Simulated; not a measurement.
## C2H7AlClF: nudged elastic band

The run: nudged elastic band of C2H7AlClF. Method and program: RKS BLYP-D4/def2-SVP.

Figures and captions count atoms from 1; the log counts them from 0 in places.

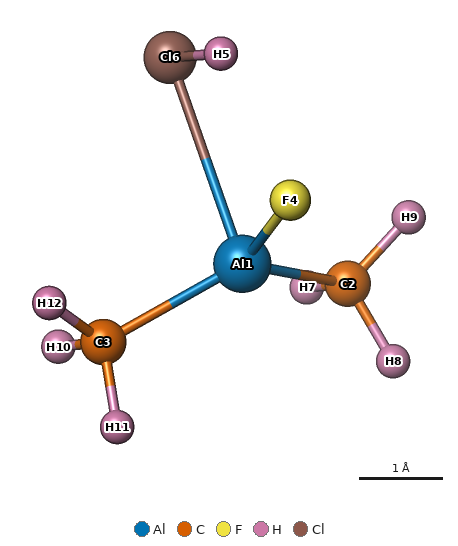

Figure 1. The input geometry (ball-and-stick view, seen at a tilt; atoms are numbered from 1 in the order of the input). Sticks mark near contacts. Bond lengths as drawn: Al–C 1.94 Å, Al–Cl 2.70 Å, Al–F 1.69 Å, Cl–H 1.29 Å and C–H 1.09 to 1.10 Å.

The input:
```yaml
crystal:
  periodic: [false, false, false]
  atoms:
    - {symbol: Al, position_ang: [-0.228169, -0.242689, 0.237660]}
    - {symbol: C, position_ang: [1.492651, 0.017081, 1.105470]}
    - {symbol: C, position_ang: [-0.498292, -0.771058, -1.614282]}
    - {symbol: F, position_ang: [-1.554909, -0.427878, 1.262155]}
    - {symbol: H, position_ang: [-1.955359, 1.616793, 0.960436]}
    - {symbol: Cl, position_ang: [-1.163704, 2.287396, 0.189358]}
    - {symbol: H, position_ang: [2.182686, 0.582205, 0.471615]}
    - {symbol: H, position_ang: [1.971955, -0.945033, 1.316767]}
    - {symbol: H, position_ang: [1.397991, 0.547120, 2.056724]}
    - {symbol: H, position_ang: [0.159800, -0.218244, -2.291550]}
    - {symbol: H, position_ang: [-0.275412, -1.834581, -1.753456]}
    - {symbol: H, position_ang: [-1.529137, -0.611112, -1.940995]}
basis:
  gaussian: {orbitals: def2-SVP}
hamiltonian: {xc: {name: BLYP}, dispersion: d4}
neb:
  images: 3
  climbing: true
  max_iterations: 40
  initial_path: idpp
  max_displacement: 0.1
  final_atoms:
    - {symbol: Al, position_ang: [-1.273393, -0.156100, 0.070399]}
    - {symbol: C, position_ang: [1.293881, 0.518147, 1.155197]}
    - {symbol: C, position_ang: [-0.482977, -0.645655, -1.619243]}
    - {symbol: F, position_ang: [-1.518365, -1.275985, 1.257568]}
    - {symbol: H, position_ang: [0.656707, 1.304213, 0.736499]}
    - {symbol: Cl, position_ang: [-2.222481, 1.691263, 0.365286]}
    - {symbol: H, position_ang: [1.974486, 0.149887, 0.390112]}
    - {symbol: H, position_ang: [0.718900, -0.313612, 1.573604]}
    - {symbol: H, position_ang: [1.854507, 0.967343, 1.974428]}
    - {symbol: H, position_ang: [0.030434, 0.201522, -2.079621]}
    - {symbol: H, position_ang: [0.227599, -1.467585, -1.506865]}
    - {symbol: H, position_ang: [-1.259198, -0.973438, -2.317461]}
```

Run on 8 threads of Arm Neoverse V2, 23 GiB of memory available, shared host.

Launch command:
```bash
dft run in.yaml --threads 8 --pin off --events-out ev --progress --plain --max-ram 19148MiB
```

Output:
```
Functional definition: BLYP
  name "BLYP"
  cite "Becke, Phys. Rev. A 38, 3098 (1988) doi:10.1103/PhysRevA.38.3098"
  cite "Lee, Yang & Parr, Phys. Rev. B 37, 785 (1988) doi:10.1103/PhysRevB.37.785"
  parameter beta = 0.0042
  parameter a = 0.04918
  parameter b = 0.132
  parameter c = 0.2533
  parameter d = 0.349
  exchange = b88_x(beta = beta)
  correlation = lyp_c(a = a, b = b, c = c, d = d)
1258 factors; their error is unknown
mean field evaluation 1: about -23997.5058 eV, gradient 8.8e1 eV
mean field evaluation 2: about -23969.1137 eV, gradient 1.3e2 eV
mean field evaluation 4: about -24015.5004 eV, gradient 1.2e1 eV
mean field evaluation 8: about -24015.7899 eV, gradient 1.1e-1 eV
mean field evaluation 16: about -24015.7310 eV, gradient 2.7e-4 eV
mean field -24015.73098436 eV, -882.5618352282 hartree, gradient 4.2e-5 eV, S^2 0.000000; 0 other end points of the search recorded, 0 dependent functions left out
the calculation of the forces begins
reference -24015.73133606 eV, -882.5618481529 hartree; 29, 29 occupied and 84, 84 virtual orbitals, 1258 factors
1258 factors; their error is unknown
mean field evaluation 32: about -24017.2405 eV, gradient 9.0e-4 eV
mean field -24017.24053255 eV, -882.6173101009 hartree, gradient 3.4e-5 eV, S^2 0.000000; 0 other end points of the search recorded, 0 dependent functions left out
[... from here on the field's lines of each further geometry are left out, up to the last ...]
WARN: NEB end point (image 0): max|allowed force component| = 6.817e-1 eV/Å (the criterion of neb.relax_end_points is 1.000e-2). That is over neb.f_tol: it is no minimum, so the barrier can be far off. Relax it first
WARN: NEB end point (image 4): max|allowed force component| = 7.139e-1 eV/Å (the criterion of neb.relax_end_points is 1.000e-2). That is over neb.f_tol: it is no minimum, so the barrier can be far off. Relax it first
NEB iter   1: max|band force component| = 3.476e0 eV/Å  barrier→ = 2.5163 eV  barrier← = 4.0255 eV  Δτ_max = 0.0993 Å  (145 SCF iters)
NEB iter   2: max|band force component| = 3.457e0 eV/Å  barrier→ = 2.1549 eV  barrier← = 3.6641 eV  Δτ_max = 0.0980 Å  (97 SCF iters)
NEB iter   3: max|band force component| = 2.790e0 eV/Å  barrier→ = 1.8692 eV  barrier← = 3.3784 eV  Δτ_max = 0.0974 Å  (90 SCF iters)
NEB iter   4: max|band force component| = 2.361e0 eV/Å  barrier→ = 1.6811 eV  barrier← = 3.1903 eV  Δτ_max = 0.0988 Å  (90 SCF iters)
NEB iter   5: max|band force component| = 2.260e0 eV/Å  barrier→ = 1.3868 eV  barrier← = 2.8960 eV  Δτ_max = 0.1000 Å  (91 SCF iters)
NEB iter   6: max|band force component| = 2.133e0 eV/Å  barrier→ = 1.1197 eV  barrier← = 2.6288 eV  Δτ_max = 0.1000 Å  (89 SCF iters)
NEB iter   7: max|band force component| = 2.089e0 eV/Å  barrier→ = 0.9016 eV  barrier← = 2.4107 eV  Δτ_max = 0.1000 Å  (91 SCF iters)
NEB iter   8: max|band force component| = 1.846e0 eV/Å  barrier→ = 0.6255 eV  barrier← = 2.1347 eV  Δτ_max = 0.1000 Å  (88 SCF iters)
NEB iter   9: max|band force component| = 1.068e0 eV/Å  barrier→ = 0.4996 eV  barrier← = 2.0087 eV  Δτ_max = 0.1000 Å  (88 SCF iters)
NEB iter  10: max|band force component| = 3.937e-1 eV/Å  barrier→ = 0.3659 eV  barrier← = 1.8751 eV  CI = image 2  Δτ_max = 0.1000 Å  (88 SCF iters)
NEB iter  11: max|band force component| = 3.612e-1 eV/Å  barrier→ = 0.3403 eV  barrier← = 1.8495 eV  CI = image 2  Δτ_max = 0.1000 Å  (88 SCF iters)
NEB iter  12: max|band force component| = 2.641e-1 eV/Å  barrier→ = 0.2879 eV  barrier← = 1.7971 eV  CI = image 2  Δτ_max = 0.1000 Å  (88 SCF iters)
NEB iter  13: max|band force component| = 2.489e-1 eV/Å  barrier→ = 0.2703 eV  barrier← = 1.7795 eV  CI = image 2  Δτ_max = 0.1000 Å  (87 SCF iters)
NEB iter  14: max|band force component| = 1.804e-1 eV/Å  barrier→ = 0.2618 eV  barrier← = 1.7710 eV  CI = image 2  Δτ_max = 0.1000 Å  (88 SCF iters)
NEB iter  15: max|band force component| = 8.680e-2 eV/Å  barrier→ = 0.2577 eV  barrier← = 1.7669 eV  CI = image 2  Δτ_max = 0.0607 Å  (87 SCF iters)
NEB iter  16: max|band force component| = 1.825e-1 eV/Å  barrier→ = 0.2564 eV  barrier← = 1.7656 eV  CI = image 2  Δτ_max = 0.0300 Å  (89 SCF iters)
NEB iter  17: max|band force component| = 5.545e-2 eV/Å  barrier→ = 0.2558 eV  barrier← = 1.7650 eV  CI = image 2  Δτ_max = 0.0303 Å  (90 SCF iters)
NEB iter  18: max|band force component| = 4.058e-2 eV/Å  barrier→ = 0.2549 eV  barrier← = 1.7641 eV  CI = image 2  Δτ_max = 0.0302 Å  (91 SCF iters)
NEB iter  19: max|band force component| = 3.469e-2 eV/Å  barrier→ = 0.2539 eV  barrier← = 1.7631 eV  CI = image 2  Δτ_max = 0.0603 Å  (31 SCF iters)
NEB iter  20: max|band force component| = 5.465e-2 eV/Å  barrier→ = 0.2522 eV  barrier← = 1.7614 eV  CI = image 2  Δτ_max = 0.0613 Å  (28 SCF iters)
NEB iter  21: max|band force component| = 1.026e-1 eV/Å  barrier→ = 0.2507 eV  barrier← = 1.7599 eV  CI = image 2  Δτ_max = 0.0303 Å  (88 SCF iters)
NEB iter  22: max|band force component| = 9.446e-2 eV/Å  barrier→ = 0.2501 eV  barrier← = 1.7593 eV  CI = image 2  Δτ_max = 0.0303 Å  (89 SCF iters)
NEB iter  23: max|band force component| = 5.303e-2 eV/Å  barrier→ = 0.2496 eV  barrier← = 1.7588 eV  CI = image 2  Δτ_max = 0.0302 Å  (88 SCF iters)
the calculation of the forces begins
reference -24016.78240079 eV, -882.6004740691 hartree; 29, 29 occupied and 84, 84 virtual orbitals, 1258 factors
these checks for a lower state are left out or cut short: stability, starts, cluster_reference, orbital_swaps, neighbouring_geometries, increment
1258 factors; their error is unknown
mean field evaluation 832: about -24015.4490 eV, gradient 6.6e-4 eV
mean field -24015.44898937 eV, -882.5514721035 hartree, gradient 2.6e-6 eV, S^2 0.000000; 0 other end points of the search recorded, 0 dependent functions left out
the calculation of the forces begins
reference -24015.44934352 eV, -882.5514851180 hartree; 29, 29 occupied and 84, 84 virtual orbitals, 1258 factors
NEB iter  24: max|band force component| = 4.022e-2 eV/Å  barrier→ = 0.2491 eV  barrier← = 1.7583 eV  CI = image 2  CI's point: of a kind that is not told: the force calls were inconclusive, a negative curvature could not be distinguished from the path's own, the only one lies far off the path, or fixed occupations may fill a level only in part  Δτ_max = 0.0000 Å  (852 SCF iters)
```

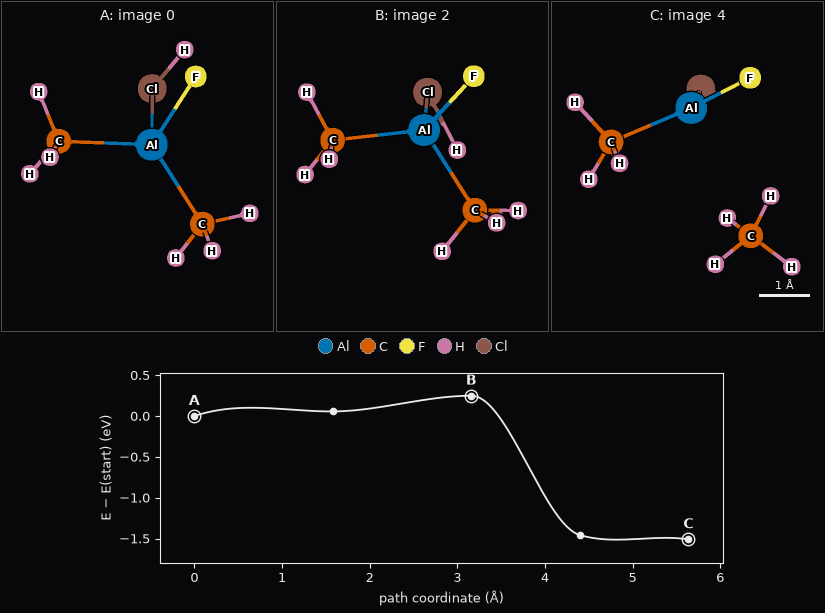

Figure 2. Images of the last band (counted from 0; ball-and-stick, seen at a tilt) above the energy along the path; the line is a cubic interpolation that uses the forces. The highest image is number 2, 0.249 eV above the start and 1.758 eV above the end (the climbing image); the end lies 1.509 eV below the start. The path is 5.64 Å long. The band converged in 24 iterations. The end points carry forces over 0.1 eV/Å, so they aren't fully relaxed minima and the barriers are approximate.

```
Total energy: -24015.96743960 eV, -882.5705247978 hartree
Atom 0 at    -0.618541    -0.291436     0.012506 Å, force    -0.001515    -0.007083     0.000111 eV/Å
Atom 1 at     0.773973     0.211860     1.423701 Å, force    -0.001608     0.007650     0.006596 eV/Å
Atom 2 at    -0.039818    -0.643032    -1.816291 Å, force    -0.006213     0.004934     0.017997 eV/Å
Atom 3 at    -1.910899    -1.145732     0.685967 Å, force    -0.002765     0.000711    -0.000760 eV/Å
Atom 4 at    -0.332497     1.433560     0.955268 Å, force     0.000963    -0.003096    -0.001695 eV/Å
Atom 5 at    -1.348789     2.101033     0.189243 Å, force     0.001091     0.007398     0.001688 eV/Å
Atom 6 at     1.734708     0.542950     0.980304 Å, force    -0.000981    -0.002848    -0.003700 eV/Å
Atom 7 at     0.917860    -0.830584     1.796697 Å, force     0.003425    -0.002934    -0.002688 eV/Å
Atom 8 at     0.608059     0.792961     2.357235 Å, force    -0.000984    -0.001286    -0.003171 eV/Å
Atom 9 at     0.768252     0.042552    -2.144386 Å, force    -0.000520    -0.000572    -0.004982 eV/Å
Atom 10 at     0.336964    -1.683095    -1.918310 Å, force     0.005965     0.001266    -0.004036 eV/Å
Atom 11 at    -0.889171    -0.531037    -2.522032 Å, force     0.003143    -0.004140    -0.005361 eV/Å
Dipole moment:     0.461718     0.181158     0.025759 e Å
```

The last band as extended XYZ (Å, eV, eV/Å):
```
12
Properties=species:S:1:pos:R:3:forces:R:3 image=0 energy=-24016.21623
Al   -0.2282   -0.2427    0.2377    0.5083   0.0110  -0.3743
C     1.4927    0.0171    1.1055   -0.3061  -0.0360  -0.1452
C    -0.4983   -0.7711   -1.6143    0.0356   0.1003   0.3216
F    -1.5549   -0.4279    1.2622   -0.6817  -0.0747   0.5201
H    -1.9554    1.6168    0.9604   -0.3426  -0.3937   0.3646
Cl   -1.1637    2.2874    0.1894    0.3221   0.4964  -0.3792
H     2.1827    0.5822    0.4716    0.3518   0.2788  -0.3097
H     1.9720   -0.9450    1.3168    0.2392  -0.4726   0.1059
H     1.3980    0.5471    2.0567   -0.0456   0.2663   0.4778
H     0.1598   -0.2182   -2.2915    0.3250   0.2678  -0.3442
H    -0.2754   -1.8346   -1.7535    0.1086  -0.5225  -0.0713
H    -1.5291   -0.6111   -1.9410   -0.5147   0.0790  -0.1661
12
Properties=species:S:1:pos:R:3:forces:R:3 image=1 energy=-24016.15965
Al   -0.3708   -0.4624    0.1554    0.0255   0.0150  -0.0065
C     1.1742    0.0136    1.2785   -0.0063  -0.0054  -0.0117
C    -0.3253   -0.7615   -1.7837    0.0032  -0.0016   0.0161
F    -1.7265   -1.0336    0.9995   -0.0216  -0.0086   0.0087
H    -1.0563    2.3100    1.3194   -0.0050   0.0058   0.0074
Cl   -1.2644    2.1522    0.0416    0.0011  -0.0026  -0.0093
H     1.8536    0.7366    0.7794   -0.0009   0.0042   0.0034
H     1.7816   -0.8887    1.5096    0.0093  -0.0070   0.0072
H     0.8732    0.4444    2.2578    0.0012  -0.0007   0.0008
H     0.3959   -0.0895   -2.2954   -0.0053  -0.0015  -0.0084
H    -0.0130   -1.8042   -2.0116   -0.0002   0.0005  -0.0047
H    -1.3221   -0.6170   -2.2507   -0.0010   0.0019  -0.0030
12
Properties=species:S:1:pos:R:3:forces:R:3 image=2 energy=-24015.96709
Al   -0.6185   -0.2914    0.0125   -0.0015  -0.0071   0.0001
C     0.7740    0.2119    1.4237   -0.0016   0.0076   0.0066
C    -0.0398   -0.6430   -1.8163   -0.0062   0.0049   0.0180
F    -1.9109   -1.1457    0.6860   -0.0028   0.0007  -0.0008
H    -0.3325    1.4336    0.9553    0.0010  -0.0031  -0.0017
Cl   -1.3488    2.1010    0.1892    0.0011   0.0074   0.0017
H     1.7347    0.5430    0.9803   -0.0010  -0.0028  -0.0037
H     0.9179   -0.8306    1.7967    0.0034  -0.0029  -0.0027
H     0.6081    0.7930    2.3572   -0.0010  -0.0013  -0.0032
H     0.7683    0.0426   -2.1444   -0.0005  -0.0006  -0.0050
H     0.3370   -1.6831   -1.9183    0.0060   0.0013  -0.0040
H    -0.8892   -0.5310   -2.5220    0.0031  -0.0041  -0.0054
12
Properties=species:S:1:pos:R:3:forces:R:3 image=3 energy=-24017.67383
Al   -1.0253   -0.0855   -0.3733   -0.1553   0.0763  -0.1130
C     0.6706    0.4219    1.6504    0.0556   0.0915   0.0661
C     0.1909   -0.6285   -1.7897    0.0042   0.0216   0.0059
F    -1.8884   -1.2211    0.5216    0.0251   0.0033   0.0246
H    -0.0392    1.0840    1.0991    0.1581  -0.1224   0.0732
Cl   -1.8353    1.9011   -0.3628   -0.1391  -0.0503  -0.1220
H     1.6912    0.6099    1.2743    0.0331  -0.0097   0.0362
H     0.4425   -0.6603    1.6203   -0.1032   0.0252  -0.1060
H     0.5611    0.7550    2.6981    0.1057  -0.0319   0.0938
H     1.0764    0.0326   -1.8835   -0.0083   0.0087   0.0254
H     0.5369   -1.6792   -1.7163   -0.0147   0.0147   0.0545
H    -0.3813   -0.5299   -2.7381    0.0389  -0.0269  -0.0385
12
Properties=species:S:1:pos:R:3:forces:R:3 image=4 energy=-24017.72540
Al   -1.2699   -0.0161   -0.1947    0.3334   0.3669  -0.5972
C     1.0765    0.3684    1.4080   -0.0373   0.0123   0.0000
C    -0.2058   -0.5818   -1.7004   -0.1458   0.0898   0.2839
F    -1.8711   -1.1077    0.8873   -0.3611  -0.7085   0.7139
H     0.6261    1.2213    0.8895   -0.2266   0.3273  -0.2094
Cl   -2.0577    1.9227   -0.0501   -0.1733   0.4345   0.0377
H     1.8567   -0.0688    0.7881    0.4065  -0.2251  -0.3135
H     0.3428   -0.3973    1.6781   -0.3443  -0.3102   0.0704
H     1.5014    0.7499    2.3360    0.2399   0.1932   0.4810
H     0.4782    0.2061   -2.0237    0.3431   0.3900  -0.1663
H     0.3751   -1.4771   -1.4676    0.2949  -0.4514   0.1117
H    -0.8524   -0.8196   -2.5506   -0.3295  -0.1187  -0.4122
```

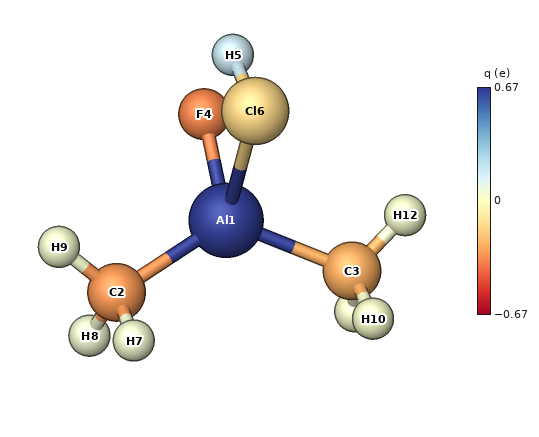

Figure 3. Mulliken charges, as the colour of each atom (ball-and-stick view, seen at an oblique angle; atoms are numbered from 1 in the order of the input). By element: Al +0.64, C −0.30 to −0.26, F −0.34, H +0.03 to +0.18 and Cl −0.15 e.

Key numbers:

```tsv
quantity	value
outcome	converged
highest image above the start	0.249 eV
highest image above the end	1.758 eV
dipole moment (one image of the band)	2.39 D
wall time	54 s (CPU time 6 min)
peak memory	0.58 GiB
```
